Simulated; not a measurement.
# Al2H4F2: a spread of methods and bases

How do the results and run time of Al2H4F2 respond when the settings are drawn wide?

The runs use an electronic-structure code, Gaussian basis; the settings change from run to run.

## Step 1: The relaxed structure

The structure was relaxed beforehand with PBE0-D4 in a triple-zeta def2 set.

SMILES `[F+]1[AlH2-][F+][AlH2-]1`, 8 atoms, charge 0, spin multiplicity 1.

Atoms are counted from 1 here; the program's logs count them from 0.

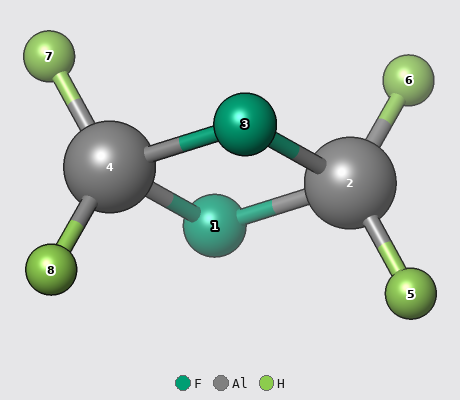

The geometry (fluorine teal, aluminium grey, hydrogen green); atoms are numbered from 1 in the order of the file.

## Step 2: revPBE0/cc-pVDZ

Options: charge -1, multiplicity 2.

in.yaml reads:

```yaml
crystal:
  periodic: [false, false, false]
  atoms:
    - {symbol: F, position_ang: [-0.713386, 0.054722, 0.937529]}
    - {symbol: Al, position_ang: [0.114416, 1.393452, 0.005792]}
    - {symbol: F, position_ang: [0.712602, -0.054644, -0.938138]}
    - {symbol: Al, position_ang: [-0.114481, -1.393453, -0.005844]}
    - {symbol: H, position_ang: [-0.948089, 2.177215, -0.847760]}
    - {symbol: H, position_ang: [1.290430, 1.984958, 0.865368]}
    - {symbol: H, position_ang: [0.948644, -2.176003, 0.848048]}
    - {symbol: H, position_ang: [-1.290147, -1.986237, -0.865004]}
basis:
  gaussian: {orbitals: cc-pVDZ}
total_charge: -1
magnetization: {spin_polarized: true, initial_magnetization: 1}
hamiltonian: {xc: {name: revPBE0}}
output: {forces: true}
```

Run with:

```sh
dft run in.yaml --threads 4 --pin off --events-out ev --progress --plain --max-ram 10444MiB
```

The program printed, cut to the lines that bear on the results:

```text
Functional definition: revPBE0
  name "revPBE0"
  cite "Zhang & Yang, Phys. Rev. Lett. 80, 890 (1998) doi:10.1103/PhysRevLett.80.890"
  cite "Adamo & Barone, J. Chem. Phys. 110, 6158 (1999) doi:10.1063/1.478522"
  cite "Perdew, Burke & Ernzerhof, Phys. Rev. Lett. 77, 3865 (1996) doi:10.1103/PhysRevLett.77.3865"
[...]
786 factors; integrals over basis functions are off by at most 6.4e-4 eV
[...]
mean field -18691.01340538 eV, -686.8820734237 hartree, gradient 1.4e-5 eV, S^2 0.753796; 2 other end points of the search recorded, 0 dependent functions left out
[...]
reference -18691.01345444 eV, -686.8820752266 hartree; 25, 24 occupied and 59, 60 virtual orbitals, 786 factors
Total energy: -18691.01345444 eV, -686.8820752266 hartree
Atom 0 at    -0.713386     0.054722     0.937529 Å, force    -0.549426     0.041663     0.721673 eV/Å
Atom 1 at     0.114416     1.393452     0.005792 Å, force     0.137063     1.661811     0.007049 eV/Å
Atom 2 at     0.712602    -0.054644    -0.938138 Å, force     0.548467    -0.041648    -0.722336 eV/Å
Atom 3 at    -0.114481    -1.393453    -0.005844 Å, force    -0.136160    -1.661811    -0.006452 eV/Å
Atom 4 at    -0.948089     2.177215    -0.847760 Å, force    -0.245256     0.255940    -0.201432 eV/Å
Atom 5 at     1.290430     1.984958     0.865368 Å, force     0.283695     0.210789     0.203327 eV/Å
Atom 6 at     0.948644    -2.176003     0.848048 Å, force     0.245313    -0.255934     0.201497 eV/Å
Atom 7 at    -1.290147    -1.986237    -0.865004 Å, force    -0.283696    -0.210809    -0.203328 eV/Å
Dipole moment:    -0.000264     0.000075    -0.000200 e Å
```

Wall time 1.8 s (4 threads of Arm Neoverse V2, shared host).

Largest force 1.667 eV/Å, ⟨S²⟩ 0.754.

## Step 3: r2SCAN0/STO-3G

Set apart from the defaults: unrestricted orbitals.

Changes to in.yaml since step 2:

```diff
@@ -12,6 +12,5 @@
 basis:
-  gaussian: {orbitals: cc-pVDZ}
-total_charge: -1
-magnetization: {spin_polarized: true, initial_magnetization: 1}
-hamiltonian: {xc: {name: revPBE0}}
+  gaussian: {orbitals: STO-3G}
+magnetization: {spin_polarized: true, initial_magnetization: 0}
+hamiltonian: {xc: {name: r2SCAN0}}
 output: {forces: true}
```

Same command.

The program printed, cut to the lines that bear on the results:

```text
Functional definition: r2SCAN0
  name "r2SCAN0"
  cite "Bursch, Neugebauer, Ehlert & Grimme, J. Chem. Phys. 156, 134105 (2022) doi:10.1063/5.0086040"
  cite "Furness, Kaplan, Ning, Perdew & Sun, J. Phys. Chem. Lett. 11, 8208 (2020) doi:10.1021/acs.jpclett.0c02405"
  cite "Furness, Kaplan, Ning, Perdew & Sun, J. Phys. Chem. Lett. 11, 9248 (2020) doi:10.1021/acs.jpclett.0c03077"
  parent r2scan
[...]
396 factors; integrals over basis functions are off by at most 2.9e-5 eV
[...]
mean field -18456.90968265 eV, -678.2789202946 hartree, gradient 2.9e-5 eV, S^2 0.000000; 0 other end points of the search recorded, 0 dependent functions left out
[...]
reference -18456.90968819 eV, -678.2789204983 hartree; 24, 24 occupied and 8, 8 virtual orbitals, 396 factors
Total energy: -18456.90968819 eV, -678.2789204983 hartree
Atom 0 at    -0.713386     0.054722     0.937529 Å, force     1.144187    -0.088346    -1.503851 eV/Å
Atom 1 at     0.114416     1.393452     0.005792 Å, force    -0.093369    -1.141542    -0.005270 eV/Å
Atom 2 at     0.712602    -0.054644    -0.938138 Å, force    -1.143085     0.087914     1.504797 eV/Å
Atom 3 at    -0.114481    -1.393453    -0.005844 Å, force     0.093471     1.141950     0.005288 eV/Å
Atom 4 at    -0.948089     2.177215    -0.847760 Å, force     1.232199    -0.856606     0.986903 eV/Å
Atom 5 at     1.290430     1.984958     0.865368 Å, force    -1.355359    -0.634093    -0.993420 eV/Å
Atom 6 at     0.948644    -2.176003     0.848048 Å, force    -1.232978     0.854897    -0.987279 eV/Å
Atom 7 at    -1.290147    -1.986237    -0.865004 Å, force     1.354933     0.635825     0.992833 eV/Å
Dipole moment:    -0.000152    -0.000011    -0.000117 e Å
```

Wall time 1.1 s (4 threads of Arm Neoverse V2, shared host).

Largest force 1.892 eV/Å, dipole 0.00 D, ⟨S²⟩ 0.000.

## Step 4: RPBE/pcseg-2

This run has multiplicity 3, a grid of angular degree 11, D3(BJ) dispersion.

Changes to in.yaml since step 3:

```diff
@@ -12,5 +12,5 @@
 basis:
-  gaussian: {orbitals: STO-3G}
-magnetization: {spin_polarized: true, initial_magnetization: 0}
-hamiltonian: {xc: {name: r2SCAN0}}
+  gaussian: {orbitals: pcseg-2, final_grid: {core_spheres: 5, valence_spheres: 4, degree: 11}}
+magnetization: {spin_polarized: true, initial_magnetization: 2}
+hamiltonian: {xc: {name: RPBE}, dispersion: d3bj}
 output: {forces: true}
```

The command is unchanged.

The program printed, cut to the lines that bear on the results:

```text
Functional definition: RPBE
  name "RPBE"
  cite "Hammer, Hansen & Nørskov, Phys. Rev. B 59, 7413 (1999) doi:10.1103/PhysRevB.59.7413"
  cite "Perdew, Burke & Ernzerhof, Phys. Rev. Lett. 77, 3865 (1996) doi:10.1103/PhysRevLett.77.3865"
[...]
1038 factors; their error is unknown
[...]
mean field -18692.79568130 eV, -686.9475708557 hartree, gradient 4.3e-6 eV, S^2 2.001762; 8 other end points of the search recorded, 0 dependent functions left out
[...]
reference -18692.79573812 eV, -686.9475729439 hartree; 25, 23 occupied and 159, 161 virtual orbitals, 1038 factors
Total energy: -18693.75066062 eV, -686.9826656986 hartree
Atom 0 at    -0.713386     0.054722     0.937529 Å, force    -0.310915     0.023413     0.410211 eV/Å
Atom 1 at     0.114416     1.393452     0.005792 Å, force    -0.003473    -0.032786    -0.000918 eV/Å
Atom 2 at     0.712602    -0.054644    -0.938138 Å, force     0.312127    -0.023583    -0.409215 eV/Å
Atom 3 at    -0.114481    -1.393453    -0.005844 Å, force     0.001807     0.033038    -0.000466 eV/Å
Atom 4 at    -0.948089     2.177215    -0.847760 Å, force    -0.326633     0.432104    -0.273608 eV/Å
Atom 5 at     1.290430     1.984958     0.865368 Å, force     0.392876     0.370341     0.277016 eV/Å
Atom 6 at     0.948644    -2.176003     0.848048 Å, force     0.326939    -0.431781     0.273829 eV/Å
Atom 7 at    -1.290147    -1.986237    -0.865004 Å, force    -0.392727    -0.370745    -0.276849 eV/Å
Dipole moment:     0.000010     0.000033     0.000013 e Å
```

It took 6.5 s on 4 threads of Arm Neoverse V2, shared host; peak memory 0.44 GiB.

Largest force 0.607 eV/Å, dipole 0.00 D, ⟨S²⟩ 2.002.

## Step 5: wB97X/def2-SVP

Set apart from the defaults: charge +1, multiplicity 2, atoms shaken by 0.15 Å.

in.yaml reads:

```yaml
crystal:
  periodic: [false, false, false]
  atoms:
    - {symbol: F, position_ang: [-0.846376, -0.035914, 0.789839]}
    - {symbol: Al, position_ang: [0.139898, 1.451854, 0.180293]}
    - {symbol: F, position_ang: [0.805828, 0.309048, -0.918123]}
    - {symbol: Al, position_ang: [-0.088582, -1.126745, -0.136909]}
    - {symbol: H, position_ang: [-1.039178, 2.136339, -1.007928]}
    - {symbol: H, position_ang: [1.221968, 2.096628, 0.698099]}
    - {symbol: H, position_ang: [0.869072, -2.055478, 0.963351]}
    - {symbol: H, position_ang: [-1.204142, -2.177768, -0.946788]}
basis:
  gaussian: {orbitals: def2-SVP}
total_charge: 1
magnetization: {spin_polarized: true, initial_magnetization: 1}
hamiltonian: {xc: {name: wB97X}}
output: {forces: true}
```

The command is unchanged.

The program printed, cut to the lines that bear on the results:

```text
Functional definition: wB97X
  name "wB97X"
  cite "Chai & Head-Gordon, J. Chem. Phys. 128, 084106 (2008) doi:10.1063/1.2834918"
  cite "Becke, J. Chem. Phys. 107, 8554 (1997) doi:10.1063/1.475007"
[...]
  # The coefficients of nought are those of the uniform gas.
[...]
      + exact_x_lr(omega)
[...]
      + integral(e_c_pw_opposite_spin*poly(b97_u_opposite, 1, cos1, cos2, cos3, cos4))
775 factors; integrals over basis functions are off by at most 9.8e-4 eV
253 factors; integrals over basis functions are off by at most 1.1e-5 eV
[...]
mean field -18675.03380819 eV, -686.2948340586 hartree, gradient 1.2e-5 eV, S^2 0.772214; 2 other end points of the search recorded, 0 dependent functions left out
[...]
reference -18675.03377080 eV, -686.2948326844 hartree; 24, 23 occupied and 60, 61 virtual orbitals, 775 factors
Total energy: -18675.03377080 eV, -686.2948326844 hartree
Atom 0 at    -0.846376    -0.035914     0.789839 Å, force    -1.161005     2.265640     2.280460 eV/Å
Atom 1 at     0.139898     1.451854     0.180293 Å, force    -5.469853     3.097847    -3.049277 eV/Å
Atom 2 at     0.805828     0.309048    -0.918123 Å, force     0.268685    -3.461644    -0.465531 eV/Å
Atom 3 at    -0.088582    -1.126745    -0.136909 Å, force     1.417025    -3.083604    -2.799514 eV/Å
Atom 4 at    -1.039178     2.136339    -1.007928 Å, force     1.063996    -0.769064     1.696669 eV/Å
Atom 5 at     1.221968     2.096628     0.698099 Å, force     3.333348     1.781573     2.503313 eV/Å
Atom 6 at     0.869072    -2.055478     0.963351 Å, force    -0.238196    -0.070165    -0.518485 eV/Å
Atom 7 at    -1.204142    -2.177768    -0.946788 Å, force     0.786000     0.239417     0.352366 eV/Å
Dipole moment:     0.045482    -1.127775     0.208063 e Å
```

It took 7.5 s on 4 threads of Arm Neoverse V2, shared host.

Largest force 6.987 eV/Å, ⟨S²⟩ 0.772.

(Part 1 of 2 ends here.)
